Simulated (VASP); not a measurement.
**Run report: In$_{2}$O$_{3}$, dielectric calculation (part 1 of 2)**

- system: In$_{2}$O$_{3}$ (10 atoms in the cell)
- method: Kohn-Sham DFT of a periodic cell, LDA, VASP PAW LDA potentials, recommended, no spin polarisation (VASP 6.6.1)

The structure derives from an entry of the Crystallography Open Database. It belongs to a series of runs on one base structure; here: grid = ENCUT=280 k=2x2x2 EDIFF=1e-08 PREC=Accurate LREAL=False SIGMA=0.01.

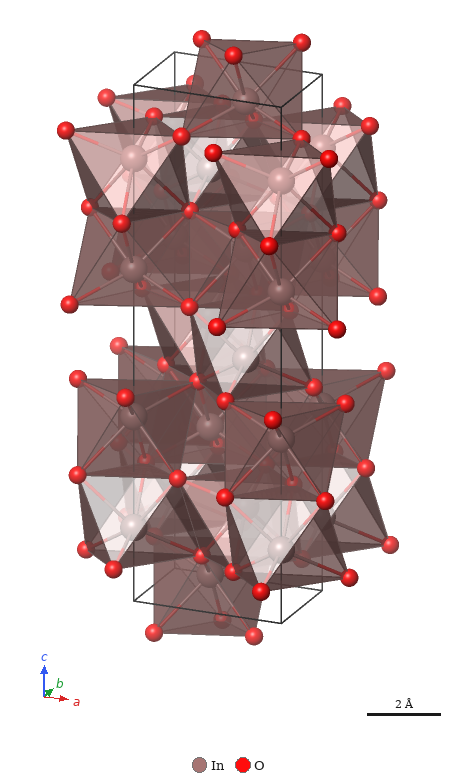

Fig. 1: The structure as given in the input (polyhedral view of the cell 3 times as large as that of the calculation, set on its symmetry axes, seen slightly off an axis; polyhedra are completed across the faces of the cell). An atom can appear more than once, as a periodic image.

INCAR
```
ALGO = Normal ; EDIFF = 1E-8
ENCUT = 280 ; GGA = CA
ISIF = 2 ; ISMEAR = 0
LASPH = T ; LCHARG = F
LEPSILON = T ; LREAL = F
LWAVE = F ; NELM = 100
PREC = Accurate ; SIGMA = 0.01
```

KPOINTS
```
k-points
0
Gamma
  2 2 2
```

POSCAR
```
In2O3
1.0
    2.7435000000      1.5839604635      4.8366666667
   -2.7435000000      1.5839604635      4.8366666667
    0.0000000000     -3.1679209270      4.8366666667
In O
4 6
Direct
    0.8573100000      0.8573100000      0.8573100000
    0.6426900000      0.6426900000      0.6426900000
    0.1426900000      0.1426900000      0.1426900000
    0.3573100000      0.3573100000      0.3573100000
    0.0480000000      0.7500000000      0.4520000000
    0.7500000000      0.4520000000      0.0480000000
    0.4520000000      0.0480000000      0.7500000000
    0.9520000000      0.2500000000      0.5480000000
    0.2500000000      0.5480000000      0.9520000000
    0.5480000000      0.9520000000      0.2500000000
```

Run on 1 thread of Intel Xeon (Granite Rapids), 360 GiB of memory available, shared host.

Run as:
```bash
cat potpaw_LDA.64/In_d/POTCAR potpaw_LDA.64/O/POTCAR > POTCAR
mpirun -np 1 vasp_std > vasp.out
```

OSZICAR
```
N       E                     dE             d eps       ncg     rms          rms(c)
DAV:   1     0.977339276184E+03    0.97734E+03   -0.29198E+04   424   0.162E+03
DAV:   2     0.892085398367E+02   -0.88813E+03   -0.86072E+03   456   0.480E+02
DAV:   3    -0.621640837548E+02   -0.15137E+03   -0.14932E+03   472   0.220E+02
DAV:   4    -0.711950766033E+02   -0.90310E+01   -0.89479E+01   544   0.555E+01
DAV:   5    -0.714350498752E+02   -0.23997E+00   -0.23976E+00   536   0.809E+00    0.205E+01
DAV:   6    -0.645433728469E+02    0.68917E+01   -0.23321E+01   648   0.483E+01    0.162E+01
DAV:   7    -0.643154465983E+02    0.22793E+00   -0.21809E+00   480   0.717E+00    0.465E+00
DAV:   8    -0.641566456670E+02    0.15880E+00   -0.18129E-01   616   0.295E+00    0.220E+00
DAV:   9    -0.641020430305E+02    0.54603E-01   -0.45366E-02   652   0.240E+00    0.343E-01
DAV:  10    -0.641016423738E+02    0.40066E-03   -0.78243E-03   584   0.775E-01    0.244E-01
[... 162 further cycles ...]
RMM:  10    -0.354521362757E+01    0.82092E-04    0.45886E-06   729   0.428E-03    0.686E-03
RMM:  11    -0.354521512801E+01   -0.15004E-05    0.87843E-06   730   0.187E-03    0.556E-04
RMM:  12    -0.354520110885E+01    0.14019E-04    0.12638E-05   689   0.149E-03    0.332E-03
RMM:  13    -0.354520071519E+01    0.39366E-06    0.11100E-05   710   0.647E-04    0.529E-04
RMM:  14    -0.354519875517E+01    0.19600E-05    0.93342E-06   716   0.381E-04    0.324E-04
RMM:  15    -0.354519853848E+01    0.21668E-06    0.85688E-06   588   0.266E-04    0.202E-04
RMM:  16    -0.354519838070E+01    0.15779E-06    0.77304E-06   469   0.226E-04    0.102E-04
RMM:  17    -0.354519893217E+01   -0.55148E-06    0.90748E-06   421   0.218E-04    0.711E-05
RMM:  18    -0.354519907961E+01   -0.14744E-06    0.74148E-06   411   0.214E-04    0.113E-05
RMM:  19    -0.354519909472E+01   -0.15110E-07    0.70504E-06   396   0.212E-04    0.824E-06
```

Parts of OUTCAR
```
EDIFF = 1E-8
   ENCUT = 280
   GGA = CA
   ISIF = 2
   ISMEAR = 0
   LASPH = T
   LEPSILON = T
   LREAL = F
   NELM = 100
   PREC = Accurate

 Found      4 irreducible k-points:

 Following reciprocal coordinates:
            Coordinates               Weight
  0.000000  0.000000  0.000000      1.000000
  0.500000 -0.000000 -0.000000      3.000000
  0.500000  0.500000 -0.000000      3.000000
  0.500000  0.500000  0.500000      1.000000
   k-points           NKPTS =      4   k-points in BZ     NKDIM =      4   number of bands    NBANDS=     52
   number of dos      NEDOS =    301   number of ions     NIONS =     10
   total plane-waves  NPLWV =  32768
   dimension x,y,z NGX =    32 NGY =   32 NGZ =   32
   dimension x,y,z NGXF=    64 NGYF=   64 NGZF=   64
   ions per type =               4   6
   NGX,Y,Z   is equivalent  to a cutoff of   9.20,  9.20,  9.20 a.u.
   NGXF,Y,Z  is equivalent  to a cutoff of  18.40, 18.40, 18.40 a.u.
 SYSTEM =  unknown system
   PREC   = accura    normal or accurate (medium, high low for compatibility)
   ISTART =      0    job   : 0-new  1-cont  2-samecut
   ICHARG =      2    charge: 1-file 2-atom 10-const
   ISPIN  =      1    spin polarized calculation?
   LNONCOLLINEAR =      F non collinear calculations
   LSORBIT =      F    spin-orbit coupling
   LASPH  =      T    aspherical Exc in radial PAW
   ENCUT  =  280.0 eV  20.58 Ry    4.54 a.u.   7.89  7.89  7.89*2*pi/ulx,y,z
   NELM   =    100;   NELMIN=  2; NELMDL= -5     # of ELM steps
   EDIFF  = 0.1E-07   stopping-criterion for ELM
   LREAL  =      F    real-space projection
   EDIFFG = 0.1E-06   stopping-criterion for IOM
   NSW    =      0    number of steps for IOM
   IBRION =     -1    ionic relax: 0-MD 1-quasi-New 2-CG
   NFREE  =      0    steps in history (QN), initial steepest desc. (CG)
   ISIF   =      2    stress and relaxation
   ISYM   =      2    0-nonsym 1-usesym 2-fastsym
   POTIM  = 0.5000    time-step for ionic-motion
   TEBEG  =    0.0;   TEEND  =   0.0 temperature during run
   PSTRESS=    0.0 pullay stress
   NELECT =      88.0000    total number of electrons
   NUPDOWN=      -1.0000    fix difference up-down
   EMIN   =  10.00;   EMAX   =-10.00  energy-range for DOS
   EFERMI =   0.00;   METHOD = LEGACY
   ISMEAR =     0;   SIGMA  =   0.01  broadening in eV -4-tet -1-fermi 0-gaus
   EFERMI_NEDOS =   21; number of points for ismear=-14 and -15
   IALGO  =     38    algorithm
   IMIX   =      4    mixing-type and parameters
     AMIX     =   0.40;   BMIX     =  1.00
     AMIX_MAG =   1.60;   BMIX_MAG =  1.00
  volume/ion in A,a.u.               =      12.61        85.10
  Fermi-wavevector in a.u.,A,eV,Ry     =   1.452068  2.744010 28.687886  2.108500
  Thomas-Fermi vector in A             =   2.569492
   LORBIT       =      0    0 simple, 1 ext, 2 COOP (PROOUT), +10 PAW based schemes
   GGA     = CA    functional components
   LHFCALC =     F    Hartree Fock is set to
   AEXX    =    0.0000 exact exchange contribution
   IVDW    =     0    specifies the selected vdW correction
   LEPSILON=     T    determine dielectric tensor
   LRPA    =     F    only Hartree local field effects (RPA)
 non-spin polarized calculation
 Gauss-broadening in eV      SIGMA  =   0.01
  energy-cutoff  :      280.00
  volume of cell :      126.11
 maximum number of plane-waves:      1382
 NGX is ok and might be reduce to    32
   NGX = 15   NGY = 15   NGZ = 15

--------------------------------------- Ionic step        1  -------------------------------------------

 number of electron      88.0000073 magnetization

 E-fermi :   5.2994     XC(G=0): -11.7559     alpha+bet :-14.1700

 val. band max:        5.2446552691   @ k =   0.5000   0.5000  -0.0000
 cond. band min:       6.3907808537   @ k =   0.0000   0.0000   0.0000
 fundamental gap:      1.1461255846
 Fermi energy:         5.2994147718

 k-point     1 :       0.0000    0.0000    0.0000
  band No.  band energies     occupation
      1     -12.3175      2.00000
      2     -11.4020      2.00000
      3     -11.4020      2.00000
      4     -11.1751      2.00000
      5     -11.1751      2.00000
      6     -11.0936      2.00000
      7      -6.9366      2.00000
      8      -6.9366      2.00000
      9      -6.7742      2.00000
     10      -6.7742      2.00000
     11      -6.7602      2.00000
     12      -6.6362      2.00000
     13      -6.6019      2.00000
     14      -6.6019      2.00000
     15      -6.5527      2.00000
     16      -6.5527      2.00000
     17      -6.4931      2.00000
     18      -6.4931      2.00000
     19      -6.3864      2.00000
     20      -6.3664      2.00000
     21      -6.3664      2.00000
     22      -6.3591      2.00000
     23      -6.0707      2.00000
     24      -6.0707      2.00000
     25      -5.3421      2.00000
     26      -5.3421      2.00000
     27      -0.5407      2.00000
     28      -0.1399      2.00000
     29       1.1019      2.00000
     30       1.1019      2.00000
     31       1.8467      2.00000
     32       2.1539      2.00000
     33       2.5768      2.00000
     34       2.5768      2.00000
     35       2.6863      2.00000
     36       4.4667      2.00000
     37       4.4667      2.00000
     38       4.8405      2.00000
     39       4.8955      2.00000
     40       4.8955      2.00000
     41       5.0008      2.00000
     42       5.0008      2.00000
     43       5.2108      2.00000
     44       5.2108      2.00000
     45       6.3908      0.00000
     46      10.7125      0.00000
     47      11.4741      0.00000
     48      12.5558      0.00000
     49      14.3184      0.00000
     50      14.3184      0.00000
     51      14.4136      0.00000
     52      14.6631      0.00000

 k-point     2 :       0.5000   -0.0000   -0.0000
  band No.  band energies     occupation
      1     -11.7327      2.00000
      2     -11.7327      2.00000
      3     -11.3084      2.00000
      4     -11.3084      2.00000
      5     -11.2637      2.00000
      6     -11.2637      2.00000
      7      -6.8684      2.00000
      8      -6.8684      2.00000
      9      -6.7328      2.00000
     10      -6.7328      2.00000
     11      -6.6846      2.00000
     12      -6.6846      2.00000
     13      -6.6650      2.00000
     14      -6.6650      2.00000
     15      -6.5513      2.00000
     16      -6.5513      2.00000
     17      -6.4950      2.00000
     18      -6.4950      2.00000
     19      -6.3654      2.00000
     20      -6.3654      2.00000
     21      -6.3578      2.00000
     22      -6.3578      2.00000
     23      -5.9444      2.00000
     24      -5.9444      2.00000
     25      -5.7397      2.00000
     26      -5.7397      2.00000
     27       0.0298      2.00000
     28       0.0298      2.00000
     29       0.8540      2.00000
     30       0.8540      2.00000
     31       2.3801      2.00000
     32       2.3801      2.00000
     33       2.9341      2.00000
     34       2.9341      2.00000
     35       3.7175      2.00000
     36       3.7175      2.00000
     37       4.2780      2.00000
     38       4.2780      2.00000
     39       4.3247      2.00000
     40       4.3247      2.00000
     41       4.5108      2.00000
     42       4.5108      2.00000
     43       5.2201      2.00000
     44       5.2201      2.00000
     45      10.1739      0.00000
     46      10.1739      0.00000
     47      11.0576      0.00000
     48      11.0576      0.00000
     49      13.5700      0.00000
     50      13.5700      0.00000
     51      14.3451      0.00000
     52      14.3451      0.00000

 k-point     3 :       0.5000    0.5000   -0.0000
  band No.  band energies     occupation
      1     -11.8604      2.00000
      2     -11.5857      2.00000
      3     -11.4371      2.00000
      4     -11.2969      2.00000
      5     -11.2758      2.00000
      6     -11.0898      2.00000
      7      -6.9011      2.00000
      8      -6.8386      2.00000
      9      -6.8005      2.00000
     10      -6.7883      2.00000
     11      -6.7661      2.00000
     12      -6.7206      2.00000
     13      -6.7045      2.00000
     14      -6.6988      2.00000
     15      -6.6422      2.00000
     16      -6.4876      2.00000
     17      -6.4672      2.00000
     18      -6.4429      2.00000
     19      -6.4390      2.00000
     20      -6.3372      2.00000
     21      -6.3180      2.00000
     22      -6.2759      2.00000
     23      -6.2223      2.00000
     24      -6.1962      2.00000
     25      -5.7695      2.00000
     26      -5.2198      2.00000
     27       0.1026      2.00000
     28       0.6460      2.00000
     29       1.3892      2.00000
     30       1.4226      2.00000
     31       1.8293      2.00000
     32       2.2621      2.00000
     33       2.2925      2.00000
     34       2.9218      2.00000
     35       2.9880      2.00000
     36       3.1922      2.00000
     37       4.1253      2.00000
     38       4.2141      2.00000
     39       4.2621      2.00000
     40       4.3609      2.00000
     41       4.6716      2.00000
     42       4.9084      2.00000
     43       5.1769      2.00000
     44       5.2447      2.00000
     45      10.3712      0.00000
     46      10.7491      0.00000
     47      11.6890      0.00000
     48      11.7814      0.00000
     49      12.4536      0.00000
     50      12.9243      0.00000
     51      13.4318      0.00000
```
